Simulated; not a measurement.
**Ga$_{4}$CN$_{4}$: geometry relaxation (part 1 of 3)**

- system: Ga$_{4}$CN$_{4}$ (slab, 9 atoms in the cell)
- method: DFT PBE, scalar-relativistic, plane waves, PAW, PAW set soft_1, spin-polarised

The structure derives from an entry of the Crystallography Open Database. The input holds or restrains some coordinates. Forces given for the steps count only the free coordinates. Figures and captions count atoms from 1; the log counts them from 0 in places.

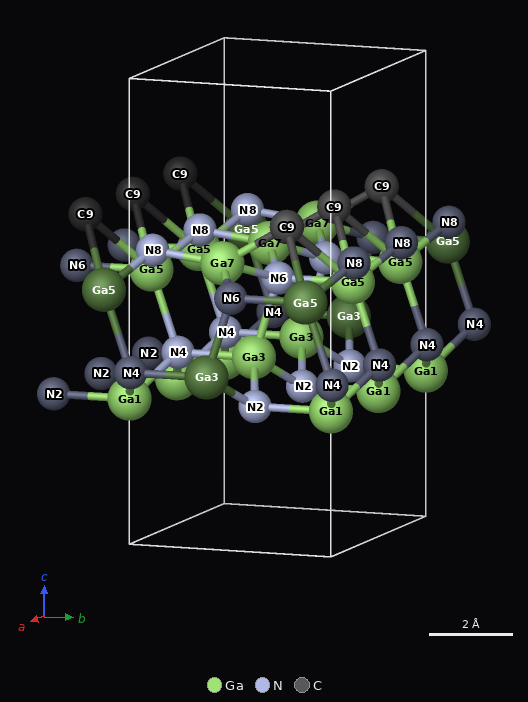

Figure 1. The starting structure (ball-and-stick view of the 2 × 1 repeat of the cell, with the vacuum cut short, seen slightly off an axis; neighbours outside the cell are drawn fainter; atoms are numbered from 1 in the order of the input). An atom can appear more than once, as a periodic image.

### Results in brief

| quantity | value |
| --- | --- |
| outcome | converged under the restraints of the input |
| electrons treated | 76 |
| free energy | −16912.6462 eV |
| work function, top face | 4.97 eV |
| work function, bottom face | 4.12 eV |
| Fermi energy | 0.231 eV |
| gap on the k-point mesh | none (metallic) |
| net moment of the cell | 1.90 μB |
| integrated absolute moment | 1.97 μB |
| final volume | 323.89 Å³ |
| work function (upper face) | 4.97 eV |
| largest force (length of the vector) at the end, held atoms and coordinates included | 2.571 eV/Å |
| hardware | 4 threads of Intel Xeon (Sapphire Rapids), 32 GiB of memory available, shared host |
| wall time | 42 s (CPU time 2.7 min) |
| peak memory | 0.97 GiB |

### Input
```yaml
crystal:
  lattice:
    - [3.2186527183, 0.0, 0.0]
    - [0.0, 5.2434880756, 0.0]
    - [0.0, 0.0, 19.1910778357]
  atoms:
    - { symbol: Ga, position: [0.0, 0.0008659247, 0.20843019] }
    - { symbol: "N", position: [0.0, 0.6241340753, 0.20843019] }
    - { symbol: Ga, position: [0.5, 0.5008659247, 0.2568456576] }
    - { symbol: "N", position: [0.5, 0.1241340753, 0.2568456576] }
    - { symbol: Ga, position: [0.5, 0.9918618151, 0.3610150165] }
    - { symbol: "N", position: [0.5, 0.6214454689, 0.3602829978] }
    - { symbol: Ga, position: [0.0, 0.4623164221, 0.3897090822] }
    - { symbol: "N", position: [0.0, 0.115521964, 0.4007632037] }
    - { symbol: C, position: [0.0, 0.7821886307, 0.4415865597], spin: 2.0 }
basis:
  ecutwfc: 420
kpoints:
  mp_grid: { grid: [8, 5, 1] }
hamiltonian:
  xc: pbe
  pseudopotentials: { kind: paw, paw: { folder: soft_1 } }
scf:
  occupations: { method: gaussian, width: 0.05 }
output:
  forces: true
  eigenvalues: true
  populations: true
magnetization:
  spin_polarized: true
relax:
  adjacent_minimum: "off"
  f_tol: 0.025
  max_steps: 16
  constraints: [{ sites: [0, 1, 2, 3, 4, 5, 6, 7] }, { sites: [8], fix: xy }]
efield:
  axis: 3
  dipole_correction: true
  ramp_width: 0.04
```

Launch command:
```bash
dft run input.yaml --threads 4 --pin off --max-ram 12288MiB --backend cpu --events-out ev --progress --plain --runs-dir out
```

### Log
```
Engine: dft, x86_64-unknown-linux-gnu
Pseudopotentials: kind: paw
Pseudopotential: Ga, paw, valence charge 13, recommended cutoff 420 eV (normal), [file]
Pseudopotential: N, paw, valence charge 5, recommended cutoff 420 eV (normal), [file]
Pseudopotential: C, paw, valence charge 4, recommended cutoff 420 eV (normal), [file]
Functional definition: PBE
  parameter kappa = 0.804
  parameter beta = 0.06672455060314922
  exchange = pbe_x(kappa = kappa, mu = beta*pi^2/3)
  correlation = pbe_c(beta = beta)
Crystal: 9 atoms, lattice volume = 323.887 Å³
Basis set: ecut = 420 eV, 6387 PW (Γ), exchange–correlation on 48×72×270 points (8 copies of the dense FFT grid, shifted against one another)
Bands: 48, of which v1, the nominal top of the filled ones, is band 38 counted from 1 (37 counted from 0)
Symmetry: 2 space group operations
k-points: 15 of 40 (time reversal used)
Non-local potential: Ga, projectors of the file, l = 0: 2, l = 1: 2, l = 2: 3, l = 3: 1
Non-local potential: N, projectors of the file, l = 0: 2, l = 1: 2, l = 2: 1
Non-local potential: C, projectors of the file, l = 0: 2, l = 1: 2, l = 2: 1
PAW form: soft (Blöchl's): semilocal exchange-correlation on the pseudo side does not see the compensation charge
PAW one-centre angular grid: Ga, 590 points (default); XC on 64 Gauss nodes
PAW one-centre angular grid: N, 110 points (default); XC on 64 Gauss nodes
PAW one-centre angular grid: C, 110 points (default); XC on 64 Gauss nodes
Initial density: superposition of atomic densities (neutral atoms: chi_scale 0, normalization atom)
Starting moments: Σ|m| = 2 μB on 1 of 9 sites
Initial wavefunctions: pseudopotential atomic-orbital guess
Functional: x = pbe(κ = 0.804, μ = 0.2195149727645171), c = pbe(β = 0.06672455060314922)
SCF iter   1: F=—  HF=-16920.207457 eV  |F-HF|=—  |Δ(HF+E_count)|=         —  Δρ=4.65e-2 (↑4.65e-2 ↓4.34e-2)  dr2=3.21e1  dr2_m=1.62e-1  M=2.000 μB ∫|m|=2.057 μB  β_m=0.30  ethr=3.10e-3  p=0.000 e·Å  D=6.30e-6 V/Å  ΔV_dip=-0.00 eV  dr2_dipole=4.91e-2  V_vac-E_F(+/−)=7.09/7.09 eV  ⟨swp⟩=6.7  Hψ=6166  notcnv=0  defer=6
efield: sawtooth ramp at fractional position 0.8050 (placed from the atoms, in the widest stretch of the axis that holds none; the zero of the levels goes with the place), width 0.0400; the density the first Hamiltonian is built on has a dipole p = 0.000 e·Å; the dipole correction subtracts the counter field D = 6.30e-6 V/Å, which shifts the + side's vacuum level by -0.00 eV against the − side's; the planar-averaged density in the ramp window peaks in size at 5.3e-6 e/Å³
preconditioner: auto → LDOS  [metal: Δε(μ)=0.016 eV  Ē_g=14.692 eV  σ=0.050 eV  W_gap=0.18  n_scr=44 (ndim 8)  ℏωp=18.0 eV  f_vac=0.610  D(μ)=2.94/eV (n_scr^D=12)]
spin=Collinear: LDOS preconditioning applied to the charge; magnetization (m = ρ↑ − ρ↓) channel mixes plain (no charge-response kernel on spin).
SCF iter   2: F=—  HF=-16913.121828 eV  |F-HF|=—  |Δ(HF+E_count)|=    7.09e0  Δρ=2.27e-2 (↑2.27e-2 ↓2.06e-2)  dr2=6.03e0  dr2_m=8.47e-2  M=1.950 μB ∫|m|=2.006 μB  β_m=0.30  ethr=3.10e-3  p=-0.139 e·Å  D=-7.78e-2 V/Å  ΔV_dip=1.49 eV  dr2_dipole=3.59e-5  V_vac-E_F(+/−)=6.40/4.91 eV  ⟨swp⟩=3.1  Hψ=3222  notcnv=0  defer=154  κ⁻¹=1.0e0(r=1)
SCF iter   3: F=—  HF=-16912.196264 eV  |F-HF|=—  |Δ(HF+E_count)|=   9.26e-1  Δρ=1.34e-2 (↑1.34e-2 ↓1.25e-2)  dr2=1.94e0  dr2_m=5.31e-2  M=1.871 μB ∫|m|=1.935 μB  β_m=0.30  ethr=3.10e-3  p=-0.151 e·Å  D=-8.45e-2 V/Å  ΔV_dip=1.62 eV  dr2_dipole=7.62e-2  V_vac-E_F(+/−)=5.84/4.22 eV  ⟨swp⟩=2.1  Hψ=2146  notcnv=0  defer=153  κ⁻¹=7.8e-2(r=2)
SCF iter   4: F=—  HF=-16911.908045 eV  |F-HF|=—  |Δ(HF+E_count)|=   2.88e-1  Δρ=6.89e-3 (↑6.68e-3 ↓6.89e-3)  dr2=4.88e-1  dr2_m=3.31e-2  M=1.869 μB ∫|m|=1.932 μB  β_m=0.30  ethr=2.55e-3  p=-0.129 e·Å  D=-7.23e-2 V/Å  ΔV_dip=1.39 eV  dr2_dipole=9.28e-2  V_vac-E_F(+/−)=5.29/3.91 eV  ⟨swp⟩=2.2  Hψ=1836  notcnv=0  defer=153  κ⁻¹=6.4e-3(r=3)
SCF iter   5: F=—  HF=-16911.893390 eV  |F-HF|=—  |Δ(HF+E_count)|=   1.47e-2  Δρ=3.30e-3 (↑2.87e-3 ↓3.30e-3)  dr2=2.99e-2  dr2_m=1.94e-2  M=1.894 μB ∫|m|=1.950 μB  β_m=0.30  ethr=6.42e-4  p=-0.079 e·Å  D=-4.44e-2 V/Å  ΔV_dip=0.85 eV  dr2_dipole=2.69e-3  V_vac-E_F(+/−)=4.84/3.99 eV  ⟨swp⟩=2.7  Hψ=2003  notcnv=0  defer=156  κ⁻¹=1.5e-4(r=4)
SCF iter   6: F=—  HF=-16911.909152 eV  |F-HF|=—  |Δ(HF+E_count)|=   1.58e-2  Δρ=2.09e-3 (↑2.03e-3 ↓2.09e-3)  dr2=2.53e-3  dr2_m=1.19e-2  M=1.898 μB ∫|m|=1.947 μB  β_m=0.30  ethr=3.93e-5  p=-0.066 e·Å  D=-3.71e-2 V/Å  ΔV_dip=0.71 eV  dr2_dipole=9.12e-5  V_vac-E_F(+/−)=4.77/4.06 eV  ⟨swp⟩=2.7  Hψ=2569  notcnv=0  defer=150  κ⁻¹=3.1e-5(r=5)
SCF iter   7: F=—  HF=-16911.916342 eV  |F-HF|=—  |Δ(HF+E_count)|=   7.19e-3  Δρ=1.63e-3 (↑1.58e-3 ↓1.63e-3)  dr2=7.48e-4  dr2_m=7.42e-3  M=1.894 μB ∫|m|=1.941 μB  β_m=0.30  ethr=3.33e-6  p=-0.066 e·Å  D=-3.67e-2 V/Å  ΔV_dip=0.70 eV  dr2_dipole=2.10e-5  V_vac-E_F(+/−)=4.76/4.05 eV  ⟨swp⟩=2.2  Hψ=2409  notcnv=0  defer=150  κ⁻¹=1.6e-5(r=6)
SCF iter   8: F=—  HF=-16911.920768 eV  |F-HF|=—  |Δ(HF+E_count)|=   4.43e-3  Δρ=1.28e-3 (↑1.28e-3 ↓1.23e-3)  dr2=1.58e-4  dr2_m=4.62e-3  M=1.891 μB ∫|m|=1.936 μB  β_m=1.20  ethr=9.84e-7  p=-0.064 e·Å  D=-3.59e-2 V/Å  ΔV_dip=0.69 eV  dr2_dipole=2.71e-6  V_vac-E_F(+/−)=4.76/4.07 eV  ⟨swp⟩=2.0  Hψ=2470  notcnv=0  defer=150
Mixer restart at iter 8: flushing history
spin-set hold released at iteration 8 (site moments contracting): the magnetisation degrees of freedom join the quasi-Newton model from the next iteration; the mixer history was flushed
SCF iter   9: F=—  HF=-16911.927089 eV  |F-HF|=—  |Δ(HF+E_count)|=   6.32e-3  Δρ=3.02e-4 (↑3.02e-4 ↓2.77e-4)  dr2=3.60e-4  dr2_m=1.92e-4  M=1.879 μB ∫|m|=1.921 μB  β_m=0.33  ethr=2.08e-7  p=-0.064 e·Å  D=-3.59e-2 V/Å  ΔV_dip=0.69 eV  dr2_dipole=4.37e-5  V_vac-E_F(+/−)=4.75/4.06 eV  ⟨swp⟩=3.4  Hψ=3244  notcnv=0  defer=150
density mixer auto → msr1: a metal under ldos (density of states about μ 0.61 of a free-electron gas's, 44 screened modes)
SCF iter  10: F=—  HF=-16911.927395 eV  |F-HF|=—  |Δ(HF+E_count)|=   3.06e-4  Δρ=1.76e-4 (↑1.67e-4 ↓1.76e-4)  dr2=2.39e-4  dr2_m=5.89e-5  M=1.877 μB ∫|m|=1.918 μB  β_m=0.67  ethr=2.08e-7  p=-0.064 e·Å  D=-3.60e-2 V/Å  ΔV_dip=0.69 eV  dr2_dipole=3.92e-5  V_vac-E_F(+/−)=4.75/4.06 eV  ⟨swp⟩=2.0  Hψ=2461  notcnv=0  defer=150
SCF iter  11: F=—  HF=-16911.927679 eV  |F-HF|=—  |Δ(HF+E_count)|=   2.84e-4  Δρ=5.70e-5 (↑5.39e-5 ↓5.70e-5)  dr2=3.15e-5  dr2_m=6.36e-6  M=1.875 μB ∫|m|=1.914 μB  β_m=0.69  ethr=2.08e-7  p=-0.064 e·Å  D=-3.60e-2 V/Å  ΔV_dip=0.69 eV  dr2_dipole=6.41e-6  V_vac-E_F(+/−)=4.76/4.07 eV  ⟨swp⟩=2.0  Hψ=2493  notcnv=0  defer=150
SCF iter  12: F=—  HF=-16911.927695 eV  |F-HF|=—  |Δ(HF+E_count)|=   1.60e-5  Δρ=1.66e-5 (↑1.58e-5 ↓1.66e-5)  dr2=2.01e-6  dr2_m=6.17e-7  M=1.875 μB ∫|m|=1.913 μB  β_m=0.70  ethr=2.06e-8  p=-0.064 e·Å  D=-3.60e-2 V/Å  ΔV_dip=0.69 eV  dr2_dipole=3.39e-7  V_vac-E_F(+/−)=4.76/4.07 eV  ⟨swp⟩=15.6  Hψ=8094  notcnv=0
SCF iter  13: F=-16911.927696 eV  HF=-16911.927696 eV  |F-HF|=8.01e-8  |Δ(HF+E_count)|=   1.17e-6  Δρ=5.29e-6 (↑5.29e-6 ↓4.91e-6)  dr2=9.44e-8  dr2_m=5.98e-8  M=1.875 μB ∫|m|=1.913 μB  ethr=2.64e-9  p=-0.064 e·Å  D=-3.59e-2 V/Å  ΔV_dip=0.69 eV  dr2_dipole=2.61e-10  V_vac-E_F(+/−)=4.76/4.07 eV  ⟨swp⟩=7.2  Hψ=5010  notcnv=0
SCF 1 converged in 13 iterations: F = -16911.927696 eV  dr2 = 9.44e-8
  greatest PAW one-centre occupation: 0.996 electrons in one spin orbital (limit 2), on the Ga atom at site 4 (counted from 0), in its partial waves of l = 2
relax step   1: F+E_penalty+E_count = -16911.92769616 eV  Δ(F+E_penalty+E_count) = +0.000e0 eV  max|allowed force component| = 2.930e0 eV/Å  Δτ_max = 0.0000 Å  (13 SCF iters, dr2 threshold 1.56e-5 eV, accepted)
Initial density: handed on by an earlier stage of this run
Starting moments: Σ|m| = 2 μB on 1 of 9 sites; this step starts from the density that it was given
Initial wavefunctions: those handed on with the density
iter 1 solved again at ethr=3.19e-4 eV; its pass at ethr=3.10e-3 eV (dr2=2.43e-1 eV) is discarded
SCF iter   1: F=—  HF=-16912.361706 eV  |F-HF|=—  |Δ(HF+E_count)|=         —  Δρ=6.76e-3 (↑6.76e-3 ↓3.44e-3)  dr2=2.34e-1  dr2_m=4.29e-2  M=1.852 μB ∫|m|=1.900 μB  β_m=1.20  ethr=3.19e-4  p=-0.064 e·Å  D=-3.59e-2 V/Å  ΔV_dip=0.69 eV  dr2_dipole=1.16e-2  V_vac-E_F(+/−)=4.75/4.06 eV  ⟨swp⟩=1.2  Hψ=4554  notcnv=0  defer=149
efield: sawtooth ramp at fractional position 0.8050 (handed on by an earlier solve), width 0.0400; the density the first Hamiltonian is built on has a dipole p = -0.064 e·Å; the dipole correction subtracts the counter field D = -3.59e-2 V/Å, which shifts the + side's vacuum level by +0.69 eV against the − side's; the planar-averaged density in the ramp window peaks in size at 5.3e-6 e/Å³
preconditioner: auto → Resta (q_TF=auto, 2.143 Å⁻¹)  ε∞=2.5  [insulator: Δε(μ)=0.073 eV  Ē_g=14.879 eV  σ=0.050 eV  W_gap=0.50  n_scr=44 (ndim 8)  ℏωp=18.0 eV  f_vac=0.623  D(μ)=0.84/eV (n_scr^D=4)  ε∞_Penn≈2.5  vacuum switching on, ρ_ref=1.6e-2 e/Å³]
spin=Collinear: Resta preconditioning applied to the charge; magnetization (m = ρ↑ − ρ↓) channel mixes plain (no charge-response kernel on spin).
SCF iter   2: F=—  HF=-16912.397642 eV  |F-HF|=—  |Δ(HF+E_count)|=   3.59e-2  Δρ=2.77e-3 (↑2.77e-3 ↓2.40e-3)  dr2=1.01e-1  dr2_m=5.78e-3  M=1.888 μB ∫|m|=1.936 μB  β_m=0.29  ethr=3.08e-4  p=-0.037 e·Å  D=-2.06e-2 V/Å  ΔV_dip=0.39 eV  dr2_dipole=3.21e-2  V_vac-E_F(+/−)=4.66/4.26 eV  ⟨swp⟩=2.8  Hψ=1915  notcnv=0  defer=150
preconditioner: auto → LDOS  [metal: Δε(μ)=0.021 eV  Ē_g=14.821 eV  σ=0.050 eV  W_gap=0.23  n_scr=44 (ndim 8)  ℏωp=18.0 eV  f_vac=0.623  D(μ)=1.73/eV (n_scr^D=6)]
spin=Collinear: LDOS preconditioning applied to the charge; magnetization (m = ρ↑ − ρ↓) channel mixes plain (no charge-response kernel on spin).
density mixer auto → msr1: a metal under ldos (density of states about μ 0.56 of a free-electron gas's, 44 screened modes)
SCF iter   3: F=—  HF=-16912.391536 eV  |F-HF|=—  |Δ(HF+E_count)|=   6.11e-3  Δρ=1.96e-3 (↑1.96e-3 ↓1.44e-3)  dr2=2.42e-2  dr2_m=2.13e-3  M=1.864 μB ∫|m|=1.913 μB  β_m=0.53  ethr=1.32e-4  p=-0.051 e·Å  D=-2.86e-2 V/Å  ΔV_dip=0.55 eV  dr2_dipole=5.96e-3  V_vac-E_F(+/−)=4.71/4.16 eV  ⟨swp⟩=2.1  Hψ=1928  notcnv=0  defer=148
SCF iter   4: F=—  HF=-16912.392049 eV  |F-HF|=—  |Δ(HF+E_count)|=   5.12e-4  Δρ=6.45e-4 (↑6.45e-4 ↓3.04e-4)  dr2=1.78e-3  dr2_m=4.34e-4  M=1.863 μB ∫|m|=1.913 μB  β_m=0.60  ethr=3.18e-5  p=-0.067 e·Å  D=-3.75e-2 V/Å  ΔV_dip=0.72 eV  dr2_dipole=4.04e-4  V_vac-E_F(+/−)=4.82/4.10 eV  ⟨swp⟩=2.0  Hψ=1906  notcnv=0  defer=148
SCF iter   5: F=—  HF=-16912.392363 eV  |F-HF|=—  |Δ(HF+E_count)|=   3.14e-4  Δρ=2.26e-4 (↑2.26e-4 ↓1.50e-4)  dr2=1.85e-4  dr2_m=8.03e-5  M=1.862 μB ∫|m|=1.911 μB  β_m=0.70  ethr=2.34e-6  p=-0.071 e·Å  D=-3.94e-2 V/Å  ΔV_dip=0.76 eV  dr2_dipole=1.39e-5  V_vac-E_F(+/−)=4.84/4.08 eV  ⟨swp⟩=2.0  Hψ=2126  notcnv=0  defer=148
SCF iter   6: F=—  HF=-16912.392499 eV  |F-HF|=—  |Δ(HF+E_count)|=   1.36e-4  Δρ=7.99e-5 (↑7.99e-5 ↓7.88e-5)  dr2=5.05e-5  dr2_m=8.22e-6  M=1.862 μB ∫|m|=1.911 μB  β_m=0.68  ethr=2.44e-7  p=-0.072 e·Å  D=-4.01e-2 V/Å  ΔV_dip=0.77 eV  dr2_dipole=1.58e-7  V_vac-E_F(+/−)=4.85/4.08 eV  ⟨swp⟩=2.3  Hψ=2249  notcnv=0  defer=148
SCF iter   7: F=-16912.392513 eV  HF=-16912.392512 eV  |F-HF|=1.32e-6  |Δ(HF+E_count)|=   1.23e-5  Δρ=3.56e-5 (↑3.56e-5 ↓2.93e-5)  dr2=4.50e-6  dr2_m=2.06e-6  M=1.862 μB ∫|m|=1.911 μB  ethr=6.65e-8  p=-0.072 e·Å  D=-4.00e-2 V/Å  ΔV_dip=0.77 eV  dr2_dipole=1.18e-7  V_vac-E_F(+/−)=4.84/4.08 eV  ⟨swp⟩=14.2  Hψ=6573  notcnv=0
SCF 2 converged in 7 iterations: F = -16912.392513 eV  dr2 = 4.50e-6
  greatest PAW one-centre occupation: 0.996 electrons in one spin orbital (limit 2), on the Ga atom at site 2 (counted from 0), in its partial waves of l = 2
```
